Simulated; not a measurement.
# BIrPd: a B atom hops into a vacancy

One B atom is taken out of one cell of BIrPd. How high is the barrier for its neighbour B2, 3.23 Å away, to move into the hole? The program relaxes both ends, then the band.

Method: DFT PBE, plane waves, PAW, scalar-relativistic, no spin polarisation.

## 1. The system as given

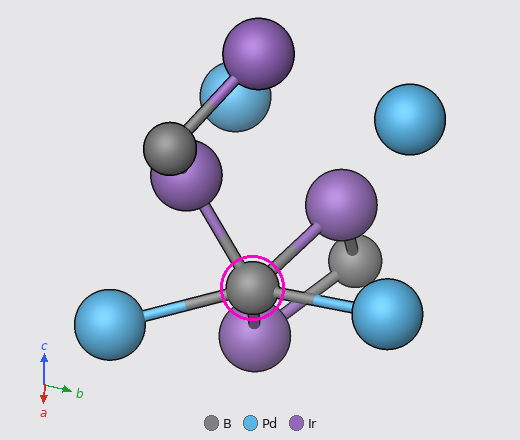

The starting structure, seen from a free direction (boron grey, palladium blue, iridium purple). Each atom of the cell is drawn once, at its copy nearest the ringed atom. Ringed: B2.

The empty site lies at (5.26, -1.68, 0.17) Å, and B2 starts at (2.72, -0.53, 1.81) Å. All atoms were shaken by about 0.02 Å to break the symmetry.

Coordinates:

```
CELL_PARAMETERS angstrom
0.00000 4.41860 3.33549
0.00000 -4.41860 3.33549
5.10374 0.00000 -3.33549
ATOMIC_POSITIONS crystal
B 0.69890 0.31669 0.96842
B 0.47903 0.59820 0.53319
B 0.05976 0.94663 0.46219
Pd 0.86850 0.53680 0.72756
Pd 0.81305 0.13577 0.27743
Pd 0.88423 0.05928 0.76706
Pd 0.28607 0.11086 0.23201
Ir 0.65689 0.61800 0.26826
Ir 0.35748 0.37144 0.73123
Ir 0.13560 0.60486 0.22586
Ir 0.36912 0.90021 0.76533
```

## 2. Nudged elastic band

crystal.atoms is the first end and neb.final_atoms the second, which differs in B2 alone.

input.yaml

```yaml
crystal:
  lattice:
    - [0.0, 4.418603, 3.335489]
    - [0.0, -4.418603, 3.335489]
    - [5.103736, 0.0, -3.335489]
  atoms:
    - { symbol: B, position: [0.69890177, 0.31668838, 0.96842216] }
    - { symbol: B, position: [0.4790349, 0.59820498, 0.53318517] }
    - { symbol: B, position: [0.05975874, 0.94663485, 0.46218839] }
    - { symbol: Pd, position: [0.86849561, 0.53679672, 0.72756362] }
    - { symbol: Pd, position: [0.81305278, 0.1357714, 0.27742852] }
    - { symbol: Pd, position: [0.88423175, 0.05928119, 0.76705603] }
    - { symbol: Pd, position: [0.28606745, 0.11086125, 0.23200857] }
    - { symbol: Ir, position: [0.65688551, 0.61800359, 0.26825863] }
    - { symbol: Ir, position: [0.35748087, 0.37143501, 0.73122616] }
    - { symbol: Ir, position: [0.13559822, 0.60486426, 0.22585596] }
    - { symbol: Ir, position: [0.36912465, 0.90020817, 0.76533363] }
kpoints:
  mp_grid: { grid: [3, 3, 3] }
magnetization:
  spin_polarized: false
scf:
  occupations: { method: fermi_dirac, width: 0.1 }
hamiltonian:
  pseudopotentials: { kind: paw }
  xc: pbe
basis:
  ecutwfc: 420
neb:
  images: 3
  relax_end_points: true
  climbing: true
  f_tol: 0.05
  max_iterations: 40
  order_check: false
  final_atoms:
    - { symbol: B, position: [0.69890177, 0.31668838, 0.96842216] }
    - { symbol: B, position: [0.349634, 0.7309469, 1.029644] }
    - { symbol: B, position: [0.05975874, 0.94663485, 0.46218839] }
    - { symbol: Pd, position: [0.86849561, 0.53679672, 0.72756362] }
    - { symbol: Pd, position: [0.81305278, 0.1357714, 0.27742852] }
    - { symbol: Pd, position: [0.88423175, 0.05928119, 0.76705603] }
    - { symbol: Pd, position: [0.28606745, 0.11086125, 0.23200857] }
    - { symbol: Ir, position: [0.65688551, 0.61800359, 0.26825863] }
    - { symbol: Ir, position: [0.35748087, 0.37143501, 0.73122616] }
    - { symbol: Ir, position: [0.13559822, 0.60486426, 0.22585596] }
    - { symbol: Ir, position: [0.36912465, 0.90020817, 0.76533363] }
```

On the command line:

```bash
$ dft run input.yaml --threads 4 --pin off --max-ram 8192MiB --backend cpu --events-out ev --progress --plain --runs-dir out
```

Log, shortened:

```text
Warning: neb: disabling space-group detection — the band's intermediate images generally break the endpoint symmetry, so no spatial operation reduces the k-mesh or symmetrises the density, except that a semilocal band can use its path's symmetry ahead of convergence; time reversal is [...]
Warning: RAYON_NUM_THREADS=4 ignored (pool sized by the plan → 4); use --threads N
[...]
Pseudopotentials: kind: paw
Pseudopotential: B, paw, valence charge 3, recommended cutoff 420 eV (normal), B.paw
Pseudopotential: Pd, paw, valence charge 18, recommended cutoff 420 eV (normal), Pd.paw
Pseudopotential: Ir, paw, valence charge 17, recommended cutoff 420 eV (normal), Ir.paw
Functional definition: PBE
[...]
parallel-image band execution: 3 concurrent image workers
NEB image 0
Crystal: 11 atoms, lattice volume = 150.440 Å³
Basis set: ecut = 420 eV, 2917 PW (Γ), exchange–correlation on 80×80×90 points (8 copies of the dense FFT grid, shifted against one another)
Bands: 90, of which v1, the nominal top of the filled ones, is band 75 counted from 1 (74 counted from 0)
Symmetry: 1 space group operations
k-points: 14 of 27 (time reversal used)
[...]
SCF iter   1: F=—  HF=-76101.391738 eV  |F-HF|=—  |Δ(HF+E_count)|=         —  Δρ=7.96e-3  dr2=4.52e-2  ethr=1.77e-3  ⟨swp⟩=5.1  Hψ=4346  notcnv=0  defer=40
[...]
NSCF: frozen V_eff on 14 k-points
NEB image 4
[...]
NSCF: frozen V_eff on 14 k-points
NEB end point (image 0): max|allowed force component| = 1.374e0 eV/Å (the criterion of neb.relax_end_points is 1.000e-2)
NEB end point (image 4): max|allowed force component| = 1.057e0 eV/Å (the criterion of neb.relax_end_points is 1.000e-2)
NEB image 0, for its relaxation
[...]
NEB image 0, for its relaxation
[...]
NEB image 0, for its relaxation
[...]
SCF iter   6: F=—  HF=-76101.594357 eV  |F-HF|=—  |Δ(HF+E_count)|=   1.06e-7  Δρ=7.52e-6  dr2=1.47e-7  ethr=6.63e-10  ⟨swp⟩=2.0  Hψ=1685  notcnv=0  defer=51
```

## 3. More of the same log

Output, continued, shortened:

```text
SCF iter   7: F=-76101.594357 eV  HF=-76101.594357 eV  |F-HF|=4.13e-9  |Δ(HF+E_count)|=   1.12e-8  Δρ=2.26e-6  dr2=1.12e-8  ethr=6.71e-11  ⟨swp⟩=3.9  Hψ=3461  notcnv=0
[...]
NEB image 0, for its relaxation
[...]
NEB image 0, for its relaxation
[...]
NEB image 0, for its relaxation
[...]
NEB image 0
[...]
NSCF: frozen V_eff on 14 k-points
NEB end point (image 0): relaxed in 41 SCF iterations, 0.217876 eV lower, largest move of an atom 0.145 Å; not tested for a saddle point
NEB image 4, for its relaxation
[...]
NEB image 4, for its relaxation
[...]
NEB image 4, for its relaxation
[...]
NEB image 4, for its relaxation
[...]
NEB image 4, for its relaxation
[...]
SCF iter   5: F=—  HF=-76101.606824 eV  |F-HF|=—  |Δ(HF+E_count)|=   1.59e-7  Δρ=9.78e-6  dr2=2.00e-7  ethr=8.87e-10  ⟨swp⟩=2.4  Hψ=1814  notcnv=0  defer=52
```

## 4. More of the same log

The log, continued, shortened:

```text
SCF iter   6: F=-76101.606824 eV  HF=-76101.606824 eV  |F-HF|=7.54e-9  |Δ(HF+E_count)|=   1.64e-8  Δρ=3.57e-6  dr2=1.60e-8  ethr=6.71e-11  ⟨swp⟩=4.0  Hψ=3853  notcnv=0
[...]
NEB image 4
[...]
NSCF: frozen V_eff on 14 k-points
NEB end point (image 4): relaxed in 34 SCF iterations, 0.241449 eV lower, largest move of an atom 0.128 Å; not tested for a saddle point
NEB image 1
[...]
NEB image 2
[...]
NEB image 3
[...]
SCF iter   8: F=-76095.863856 eV  HF=-76095.863856 eV  |F-HF|=1.12e-8  |Δ(HF+E_count)|=   3.52e-9  Δρ=3.16e-6  dr2=2.21e-8  ethr=6.71e-11  ⟨swp⟩=4.0  Hψ=3779  notcnv=0
[...]
NEB iter   1: max|band force component| = 3.468e1 eV/Å  barrier→ = 17.9735 eV  barrier← = 17.9735 eV  Δτ_max = 0.1934 Å  (50 SCF iters)
[...]
NEB iter   9: max|band force component| = 6.878e-1 eV/Å  barrier→ = 1.6109 eV  barrier← = 1.6109 eV  Δτ_max = 0.0642 Å  (23 SCF iters)
[...]
    - [5.103736, 0.0, -3.335489]
  atoms:
    - { symbol: B, position: [0.6899323142704556, 0.31712898544400203, 0.9387814647115122] }
    - { symbol: B, position: [0.5868624138978017, 0.7578961380534317, 0.9781915713320758] }
    - { symbol: B, position: [0.035981955059721515, 0.9025798655954658, 0.4175055256359784] }
    - { symbol: Pd, position: [0.864050855291985, 0.5636109630390141, 0.7396963141846113] }
    - { symbol: Pd, position: [0.799120596695678, 0.15308872895314568, 0.27788134852196267] }
    - { symbol: Pd, position: [0.8801218140304802, 0.06116877247001698, 0.7457303393801787] }
    - { symbol: Pd, position: [0.261304942231681, 0.08979546141308682, 0.20760422695485165] }
    - { symbol: Ir, position: [0.6162419275754717, 0.5871777020017026, 0.23778637102067662] }
    - { symbol: Ir, position: [0.3247710110761877, 0.36057731701909684, 0.6908689139804877] }
    - { symbol: Ir, position: [0.13154226776409422, 0.5733132809912324, 0.22604613632814383] }
    - { symbol: Ir, position: [0.3540017021064422, 0.8987835450198047, 0.7466640429495209] }
```

It took 8.4 min on 4 threads of Arm Neoverse V2, shared host; peak memory 1.2 GiB.

## 5. What the band shows

The 3 inner images lie between the fixed ends 0 and 4. Energy is taken from image 0, and the path length is the program's own coordinate along the band.

| image | path (Å) | energy (eV) | B2 x y z (Å) | band force (eV/Å) |
| --- | --- | --- | --- | --- |
| 0 | 0.000 | 0.0000 | 2.70 -0.52 1.79 | - |
| 1 | 1.301 | 1.3861 | 3.95 -0.54 1.89 | 0.019 |
| 2* | 2.601 | 1.7211 | 4.99 -0.76 1.22 | 0.033 |
| 3 | 3.350 | 0.9873 | 5.18 -1.25 0.68 | 0.033 |
| 4 | 4.100 | 0.0000 | 5.25 -1.67 0.12 | - |

The star marks the climbing image.

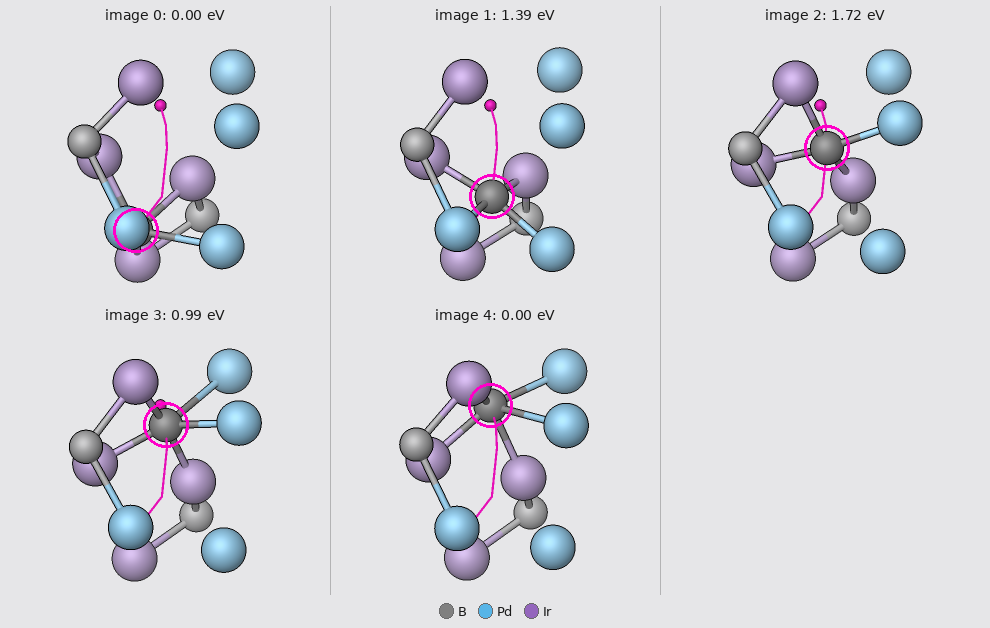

Snapshots along the band, viewed from a free direction. Ringed: B2. The magenta line is the track of the ringed atom over the whole band, with dots at its ends. Each atom of the cell is drawn once, at its copy nearest the ringed atom; the others are paled. Sticks join atoms closer than a bonding distance in each image.

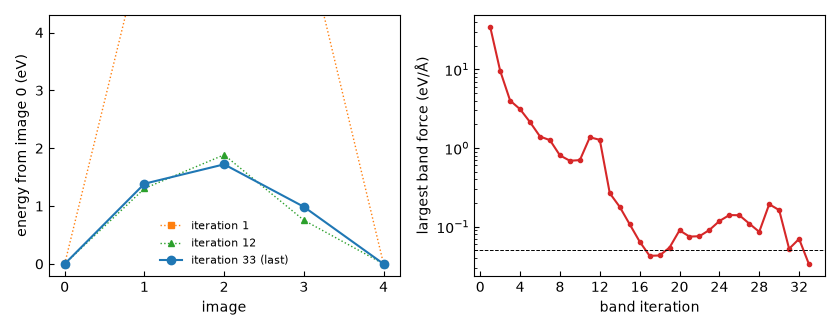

Left: energy of each image for early iterations and the last one (lines only join the points; early values far above the last band run off the scale). Right: the largest band force by iteration, with the threshold dashed.

How the highest energy settled:

```
iteration  highest image above image 0 (eV)  largest band force (eV/Å)
        1                           17.9735                     34.685
        4                            4.3864                      3.113
        7                            2.1662                      1.257
       10                            1.5652                      0.701
       13                            1.8792                      0.266
       16                            1.8504                      0.065
       19                            1.8443                      0.054
       22                            1.8297                      0.076
       25                            1.7842                      0.140
       28                            1.7456                      0.086
       31                            1.7292                      0.052
       33                            1.7211                      0.033
```

The band as a trajectory file:

```xyz
11
Lattice="0.000 4.419 3.335 0.000 -4.419 3.335 5.104 0.000 -3.335" Properties=species:S:1:pos:R:3 pbc="T T T" image=0 dE=0.0000
B     4.941    1.673    0.118
B     2.705   -0.517    1.788
B     2.359   -3.853    1.868
Pd    3.755    1.464    2.275
Pd    1.373    2.995    2.274
Pd    3.923    3.663    0.576
Pd    1.172    0.816    0.589
Ir    1.359    0.165    3.345
Ir    3.786   -0.196   -0.008
Ir    1.173   -2.031    1.690
Ir    3.865   -2.367    1.658
11
Lattice="0.000 4.419 3.335 0.000 -4.419 3.335 5.104 0.000 -3.335" Properties=species:S:1:pos:R:3 pbc="T T T" image=1 dE=1.3861
B     4.887    1.605    0.202
B     3.947   -0.545    1.885
B     2.190   -3.821    1.793
Pd    3.729    1.443    2.292
Pd    1.292    3.007    2.167
Pd    3.804    3.560    0.583
Pd    1.149    0.793    0.489
Ir    1.278    0.191    3.207
Ir    3.693   -0.248   -0.075
Ir    1.184   -1.926    1.595
Ir    3.891   -2.539    1.625
11
Lattice="0.000 4.419 3.335 0.000 -4.419 3.335 5.104 0.000 -3.335" Properties=species:S:1:pos:R:3 pbc="T T T" image=2 dE=1.7211
B     4.791    1.647    0.228
B     4.992   -0.756    1.223
B     2.131   -3.829    1.738
Pd    3.775    1.328    2.295
Pd    1.418    2.855    2.249
Pd    3.806    3.619    0.652
Pd    1.060    0.758    0.479
Ir    1.214    0.128    3.221
Ir    3.526   -0.158   -0.018
Ir    1.154   -1.952    1.597
Ir    3.811   -2.407    1.688
11
Lattice="0.000 4.419 3.335 0.000 -4.419 3.335 5.104 0.000 -3.335" Properties=species:S:1:pos:R:3 pbc="T T T" image=3 dE=0.9873
B     4.847    1.658    0.224
B     5.179   -1.253    0.683
B     2.242   -3.856    1.731
Pd    3.783    1.358    2.309
Pd    1.427    2.895    2.242
Pd    3.861    3.626    0.659
Pd    1.094    0.762    0.491
Ir    1.284    0.183    3.221
Ir    3.602   -0.105    0.027
Ir    1.176   -1.970    1.629
Ir    3.816   -2.355    1.724
11
Lattice="0.000 4.419 3.335 0.000 -4.419 3.335 5.104 0.000 -3.335" Properties=species:S:1:pos:R:3 pbc="T T T" image=4 dE=0.0000
B     4.909    1.666    0.204
B     5.255   -1.668    0.121
B     2.387   -3.859    1.788
Pd    3.723    1.414    2.261
Pd    1.369    2.988    2.245
Pd    3.922    3.655    0.610
Pd    1.201    0.769    0.608
Ir    1.312    0.181    3.327
Ir    3.724   -0.154    0.025
Ir    1.232   -1.990    1.661
Ir    3.909   -2.351    1.679
```

## 6. Results

| quantity | value |
| --- | --- |
| relaxation of the ends | 0.218 eV lower, moves up to 0.14 Å; 0.241 eV lower, moves up to 0.13 Å |
| barrier forwards | 1.72 eV |
| barrier backwards | 1.72 eV |
| second end relative to first | 0.000 eV |
| highest image | 2 of 0 to 4, climbing |
| band iterations | 33 |

What this shows: Along this path the system climbs 1.72 eV from the first end (67 kT at 300 K), which at an assumed attempt frequency of 10^13 s⁻¹ means a rate near 10^-16 s⁻¹. The ends differ by 1 meV at most, as they were set up to be equivalent. The input switches the test of curvatures off, so the top was not shown to be a first-order saddle. In 11 atoms the vacancy feels its images, and neither cell size nor mesh was tested.
